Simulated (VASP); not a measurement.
# ThTeO: X-ray absorption with a core hole, part 3 of 3

Aim: an X-ray absorption edge of ThTeO by the supercell core-hole method. The cell has space group P4/nmm. The start is a cell from a database of measured crystal structures.

VASP 6.6.1, plane waves and PAW; the level of theory is named at each step.

So far. Step 3 (K edge, Wyckoff site O a, full hole, excited electron …): The smoothed xx curve reaches a tenth of its top at about 523 eV.

**4. K edge, Wyckoff site O a, no hole**

This step: supercell core-hole method, LDA, no hole; plane waves and PAW (O, Th, Te, O) (VASP 6.6.1).

With CLZ = 0 the final states feel no hole, which shows what the hole does. NBANDS covers the range above the edge.

INCAR

```
SYSTEM = ThTeO
PREC = Accurate
ENCUT = 400
EDIFF = 1E-06
NELM = 100
ISMEAR = 0
SIGMA = 0.05
LREAL = Auto
ALGO = Normal
GGA = CA
NBANDS = 392
LASPH = .TRUE.
LWAVE = .FALSE.
LCHARG = .FALSE.
ICORELEVEL = 2
CLNT = 1
CLN = 1
CLL = 0
CLZ = 0
CH_LSPEC = .TRUE.
CH_NEDOS = 1500
CH_SIGMA = 0.5
```

POSCAR

```
ThTeO
1.0
    8.2560000000      0.0000000000      0.0000000000
    0.0000000000      8.2560000000      0.0000000000
    0.0000000000      0.0000000000      7.5580000000
O Th Te O
1 8 8 7
Direct
    0.2500000000      0.2500000000      0.0000000000
    0.0000000000      0.2500000000      0.8291900000
    0.0000000000      0.7500000000      0.8291900000
    0.5000000000      0.2500000000      0.8291900000
    0.5000000000      0.7500000000      0.8291900000
    0.2500000000      0.0000000000      0.1708100000
    0.2500000000      0.5000000000      0.1708100000
    0.7500000000      0.0000000000      0.1708100000
    0.7500000000      0.5000000000      0.1708100000
    0.0000000000      0.2500000000      0.3652000000
    0.0000000000      0.7500000000      0.3652000000
    0.5000000000      0.2500000000      0.3652000000
    0.5000000000      0.7500000000      0.3652000000
    0.2500000000      0.0000000000      0.6348000000
    0.2500000000      0.5000000000      0.6348000000
    0.7500000000      0.0000000000      0.6348000000
    0.7500000000      0.5000000000      0.6348000000
    0.2500000000      0.7500000000      0.0000000000
    0.7500000000      0.2500000000      0.0000000000
    0.7500000000      0.7500000000      0.0000000000
    0.0000000000      0.0000000000      0.0000000000
    0.0000000000      0.5000000000      0.0000000000
    0.5000000000      0.0000000000      0.0000000000
    0.5000000000      0.5000000000      0.0000000000
```

KPOINTS

```
Automatic mesh
0
Gamma
2 2 2
0 0 0
```

PAW data sets: O, Th, Te and O (PBE family, release 64).

Command:

```
$ mpirun -np 8 vasp_std
```

The program printed:

```text
[... set-up lines as in an earlier step ...]
 entering main loop
       N       E                     dE             d eps       ncg     rms          rms(c)
DAV:   1     0.131614990470E+04    0.13161E+04   -0.50167E+04  4704   0.369E+02
DAV:   2    -0.718271370271E+02   -0.13880E+04   -0.12482E+04  4968   0.130E+02
DAV:   3    -0.226432086086E+03   -0.15460E+03   -0.14768E+03  5576   0.440E+01
DAV:   4    -0.233587649483E+03   -0.71556E+01   -0.69210E+01  6448   0.768E+00
DAV:   5    -0.233716100681E+03   -0.12845E+00   -0.12836E+00  6144   0.110E+00    0.936E+01
DAV:   6    -0.209133720307E+03    0.24582E+02   -0.13356E+01  6776   0.975E+00    0.745E+01
DAV:   7    -0.208275954579E+03    0.85777E+00   -0.97132E+00  5856   0.401E+00    0.477E+01
DAV:   8    -0.208224668988E+03    0.51286E-01   -0.27978E+00  6168   0.235E+00    0.154E+01
DAV:   9    -0.207851673414E+03    0.37300E+00   -0.58956E-01  5896   0.144E+00    0.631E+00
DAV:  10    -0.207851338694E+03    0.33472E-03   -0.11522E-01  5432   0.311E-01    0.578E-01
DAV:  11    -0.207849938844E+03    0.13998E-02   -0.34283E-03  6120   0.825E-02    0.160E+00
DAV:  12    -0.207849525367E+03    0.41348E-03   -0.97245E-04  6528   0.361E-02    0.364E-01
DAV:  13    -0.207849542302E+03   -0.16935E-04   -0.89305E-05  6120   0.147E-02    0.319E-01
DAV:  14    -0.207849514678E+03    0.27623E-04   -0.42699E-05  7232   0.107E-02    0.200E-02
DAV:  15    -0.207849515432E+03   -0.75352E-06   -0.14805E-05  5664   0.379E-03    0.128E-02
DAV:  16    -0.207849515490E+03   -0.58029E-07   -0.48072E-07  3464   0.696E-04
   1 F= -.20784952E+03 E0= -.20784737E+03  d E =-.429261E-02
 Starting Core_Hole_Spec
 Ending Core_Hole_Spec
```

Run time: 2.5 min. Hardware: 8 MPI ranks of Intel Xeon 6975P-C (Granite Rapids), shared host; peak memory 1.8 GiB; 20 min of CPU time.

From OUTCAR (step 4):

```text
 Found      6 irreducible k-points:

   NELECT =     192.0000    total number of electrons

 the core state eigenenergies are
   1-  1s   -499.3947
   2-  1s-109980.7394  2s -20378.5294  2p -17040.1271  3s  -5097.0468  3p  -4165.6275
       3d  -3333.3590  4s  -1270.9977  4p   -966.6289  4d   -651.9678  4f   -315.0716
       5s   -268.5153  5p   -175.8259  5d    -76.2489
   3-  1s-109980.7394  2s -20378.5294  2p -17040.1271  3s  -5097.0468  3p  -4165.6275
       3d  -3333.3590  4s  -1270.9977  4p   -966.6289  4d   -651.9678  4f   -315.0716
       5s   -268.5153  5p   -175.8259  5d    -76.2489
   4-  1s-109980.7394  2s -20378.5294  2p -17040.1271  3s  -5097.0468  3p  -4165.6275
       3d  -3333.3590  4s  -1270.9977  4p   -966.6289  4d   -651.9678  4f   -315.0716
       5s   -268.5153  5p   -175.8259  5d    -76.2489
   5-  1s-109980.7394  2s -20378.5294  2p -17040.1271  3s  -5097.0468  3p  -4165.6275
       3d  -3333.3590  4s  -1270.9977  4p   -966.6289  4d   -651.9678  4f   -315.0716
       5s   -268.5153  5p   -175.8259  5d    -76.2489
   6-  1s-109980.7394  2s -20378.5294  2p -17040.1271  3s  -5097.0468  3p  -4165.6275
       3d  -3333.3590  4s  -1270.9977  4p   -966.6289  4d   -651.9678  4f   -315.0716
       5s   -268.5153  5p   -175.8259  5d    -76.2489
   7-  1s-109980.7394  2s -20378.5294  2p -17040.1271  3s  -5097.0468  3p  -4165.6275
       3d  -3333.3590  4s  -1270.9977  4p   -966.6289  4d   -651.9678  4f   -315.0716
       5s   -268.5153  5p   -175.8259  5d    -76.2489
   8-  1s-109980.7394  2s -20378.5294  2p -17040.1271  3s  -5097.0468  3p  -4165.6275
       3d  -3333.3590  4s  -1270.9977  4p   -966.6289  4d   -651.9678  4f   -315.0716
       5s   -268.5153  5p   -175.8259  5d    -76.2489
   9-  1s-109980.7394  2s -20378.5294  2p -17040.1271  3s  -5097.0468  3p  -4165.6275
       3d  -3333.3590  4s  -1270.9977  4p   -966.6289  4d   -651.9678  4f   -315.0716
       5s   -268.5153  5p   -175.8259  5d    -76.2489
  10-  1s -31607.0793  2s  -4834.6941  2p  -4338.0840  3s   -950.9627  3p   -789.6196
       3d   -545.8646  4s   -150.5580  4p   -100.6098  4d    -27.9741
  11-  1s -31607.0793  2s  -4834.6941  2p  -4338.0840  3s   -950.9627  3p   -789.6196
       3d   -545.8646  4s   -150.5580  4p   -100.6098  4d    -27.9741
  12-  1s -31607.0793  2s  -4834.6941  2p  -4338.0840  3s   -950.9627  3p   -789.6196
       3d   -545.8646  4s   -150.5580  4p   -100.6098  4d    -27.9741
  13-  1s -31607.0793  2s  -4834.6941  2p  -4338.0840  3s   -950.9627  3p   -789.6196
       3d   -545.8646  4s   -150.5580  4p   -100.6098  4d    -27.9741
  14-  1s -31607.0793  2s  -4834.6941  2p  -4338.0840  3s   -950.9627  3p   -789.6196
       3d   -545.8646  4s   -150.5580  4p   -100.6098  4d    -27.9741
  15-  1s -31607.0793  2s  -4834.6941  2p  -4338.0840  3s   -950.9627  3p   -789.6196
       3d   -545.8646  4s   -150.5580  4p   -100.6098  4d    -27.9741
  16-  1s -31607.0793  2s  -4834.6941  2p  -4338.0840  3s   -950.9627  3p   -789.6196
       3d   -545.8646  4s   -150.5580  4p   -100.6098  4d    -27.9741
[...]
23-  1s   -499.3947
  24-  1s   -499.3947

 E-fermi :   7.9099

 k-point     1 :       0.0000    0.0000    0.0000
  band No.  band energies     occupation
    ...
     92       6.4218      2.00000
     93       6.4218      2.00000
     94       7.2567      2.00000
     95       7.8574      1.86213
     96       7.8574      1.86213
     97       7.9484      0.27574
     98       8.9772      0.00000
     99       9.0707      0.00000
    100       9.0707      0.00000
    101       9.0707      0.00000
    ...

 k-point     2 :       0.5000    0.0000    0.0000
  band No.  band energies     occupation
    ...
     92       6.3850      2.00000
     93       7.0336      2.00000
     94       7.0336      2.00000
     95       7.1209      2.00000
     96       7.1209      2.00000
     97       8.8272      0.00000
     98       8.8272      0.00000
     99       9.4021      0.00000
    100       9.4021      0.00000
    101       9.4021      0.00000
    ...

  Total      -19.4425398    -19.4425398    -18.8251260     -0.0000000      0.0000000     -0.0000000
  in kB      -60.4668469    -60.4668469    -58.5466727     -0.0000000      0.0000000     -0.0000000
  external PRESSURE =     -59.8267888 kB  Pullay stress =       0.0000000 kB

 POSITION                                       TOTAL-FORCE (eV/Angst)
 -----------------------------------------------------------------------------------
      2.06400      2.06400      0.00000        -0.000000      0.000000      0.000000
      0.00000      2.06400      6.26702         0.000001      0.000000      0.529028
      0.00000      6.19200      6.26702        -0.000000      0.000000      0.529028
      4.12800      2.06400      6.26702        -0.000001      0.000000      0.529028
      4.12800      6.19200      6.26702         0.000000      0.000000      0.529028
      2.06400      0.00000      1.29098        -0.000000      0.000001     -0.529028
      2.06400      4.12800      1.29098        -0.000000     -0.000001     -0.529028
      6.19200      0.00000      1.29098        -0.000000     -0.000000     -0.529028
      6.19200      4.12800      1.29098        -0.000000      0.000000     -0.529028
      0.00000      2.06400      2.76018        -0.000000      0.000000      0.048900
      0.00000      6.19200      2.76018        -0.000000      0.000000      0.048900
      4.12800      2.06400      2.76018         0.000000      0.000000      0.048900
      4.12800      6.19200      2.76018         0.000000      0.000000      0.048900
      2.06400      0.00000      4.79782        -0.000000     -0.000000     -0.048900
      2.06400      4.12800      4.79782        -0.000000      0.000000     -0.048900
      6.19200      0.00000      4.79782        -0.000000     -0.000000     -0.048900
      6.19200      4.12800      4.79782        -0.000000      0.000000     -0.048900
      2.06400      6.19200      0.00000        -0.000000      0.000000     -0.000000
      6.19200      2.06400      0.00000        -0.000000      0.000000      0.000000
      6.19200      6.19200      0.00000        -0.000000      0.000000      0.000000
      0.00000      0.00000      0.00000        -0.000000     -0.000000      0.000000
      0.00000      4.12800      0.00000        -0.000000      0.000000      0.000000
      4.12800      0.00000      0.00000         0.000000     -0.000000      0.000000
      4.12800      4.12800      0.00000         0.000000      0.000000      0.000000
 -----------------------------------------------------------------------------------
    total drift:                                0.000000      0.000000      0.000000

  FREE ENERGIE OF THE ION-ELECTRON SYSTEM (eV)
  ---------------------------------------------------
  free  energy   TOTEN  =      -207.8495154899 eV

  energy  without entropy=     -207.8452228833  energy(sigma->0) =     -207.84736919

[... 10 parts as in an earlier step ...]

[... 3 further parts left out ...]
```

This step gave:

* free energy (TOTEN): -207.8495 eV
* energy at zero smearing: -207.8474 eV
* Fermi energy: 7.910 eV
* pressure: -5.983 GPa

The imaginary dielectric function times 10^5 has structure finer than the step of the table below, so its rows give means over 2 eV, whole bins alone (the curve runs from 519 to 564 eV). Peaks (eV: height): xx 529.0: 13.8, 533.8: 6.68; zz 525.3: 10.9, 528.3: 14.3, 534.2: 5.79, 537.9: 6.51, 546.1: 4.19.

Smoothed further by a Gaussian, to a width of roughly 1 to 1.2 eV in all; heights scale with one over the cell volume; the energy axis is the program's own, and the fall at its high end is where NBANDS ends. Table of imaginary dielectric function times 10^5 by photon energy; means over each step:

```csv
photon energy (eV),xx,zz
522,0.0593,0.113
524,3.48,5.07
526,6.83,7.57
528,10.6,11.5
530,7.52,6.08
532,3.94,2.66
534,5.80,4.11
536,4.02,3.16
538,3.65,5.12
540,2.52,2.26
542,3.10,2.87
544,1.75,3.34
546,2.12,3.76
548,2.72,2.97
550,2.57,2.40
552,0.494,0.383
554,1.5e-5,2.6e-5
```

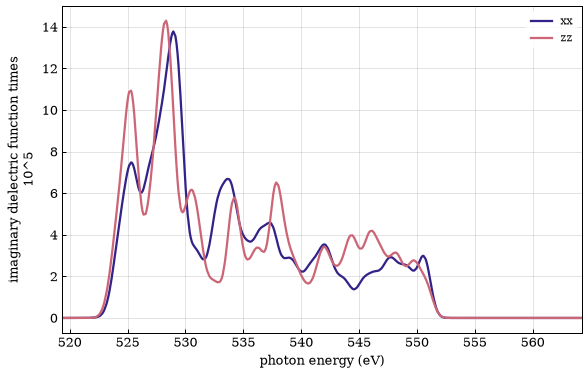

Imaginary dielectric function times 10^5, plotted against photon energy.

The smoothed xx curve reaches a tenth of its top at about 523 eV.

**5. Summary**

This step: supercell core-hole method, LDA; plane waves and PAW (VASP 6.6.1).

No new run; the numbers come from the runs before.

Core-hole runs:

```csv
site,hole,cost (core minutes)
O a,"full hole, excited electron kept",18.27
O a,no hole,19.87
```

**6. Summary of results**

```yaml
k_edge_of_o_a_full_hole_excited_electron_kept: xx reaches a tenth of its top at 523.01 eV on the program's axis; share within the next 5 eV of the next 20 eV: 41 %
k_edge_of_o_a_no_hole: xx reaches a tenth of its top at 523.46 eV on the program's axis; share within the next 5 eV of the next 20 eV: 33 %
```

**Reading.** The O K edge, for light polarised along x, reaches a tenth of its top at 523.01 eV on the program's axis. That mark passes over any weaker pre-edge, and only dipole transitions enter. The electron from the core stays in the cell and fills some of the lowest empty states. Whether the program still counts those as final states wasn't checked, so features at and just under the onset are in doubt. Share of the first 20 eV of absorption that lies within 5 eV of the onset: 33 % with no hole and 41 % with full hole, excited electron kept. The hole draws weight to the edge. One site of the element was run (Wyckoff letter a). With 24 atoms and a 2×2×2 mesh the peak shapes still carry the imprint of the mesh, and the holes are close enough to feel one another. The fall at the high end is where NBANDS ends. The other core electrons stay frozen, so neither the program's energy axis nor the change of TOTEN is an excitation energy; spectra are aligned at the onset when set beside measurement. The given cell is kept, although it stands at -6.0 GPa at LDA and ENCUT = 400 eV, which holds the mismatch of the given cell with this functional and any basis-set error. The atoms weren't relaxed and carry forces of up to 0.53 eV/Å at LDA in the cell without a hole, so the numbers belong to the given coordinates, and a relaxation would change them. Not tabulated here, as repeats of values shown or as unfit to read for their mesh, reference level or band range: gaps (K edge, supercell without a hole); core levels (K edge).

[Lines on the potential files, build, host, timing and source positions are cut from VASP's logs without a mark.]

[Logs are printed without paths, hosts, clocks, repeated set-up lines and the standing remarks that a program may print on its own settings, such as how far it seeks lower states.]

[Hosts, paths, dates, database ids (printed as entryN), source tags and the programs' standing remarks are cut or masked in the printed files.]
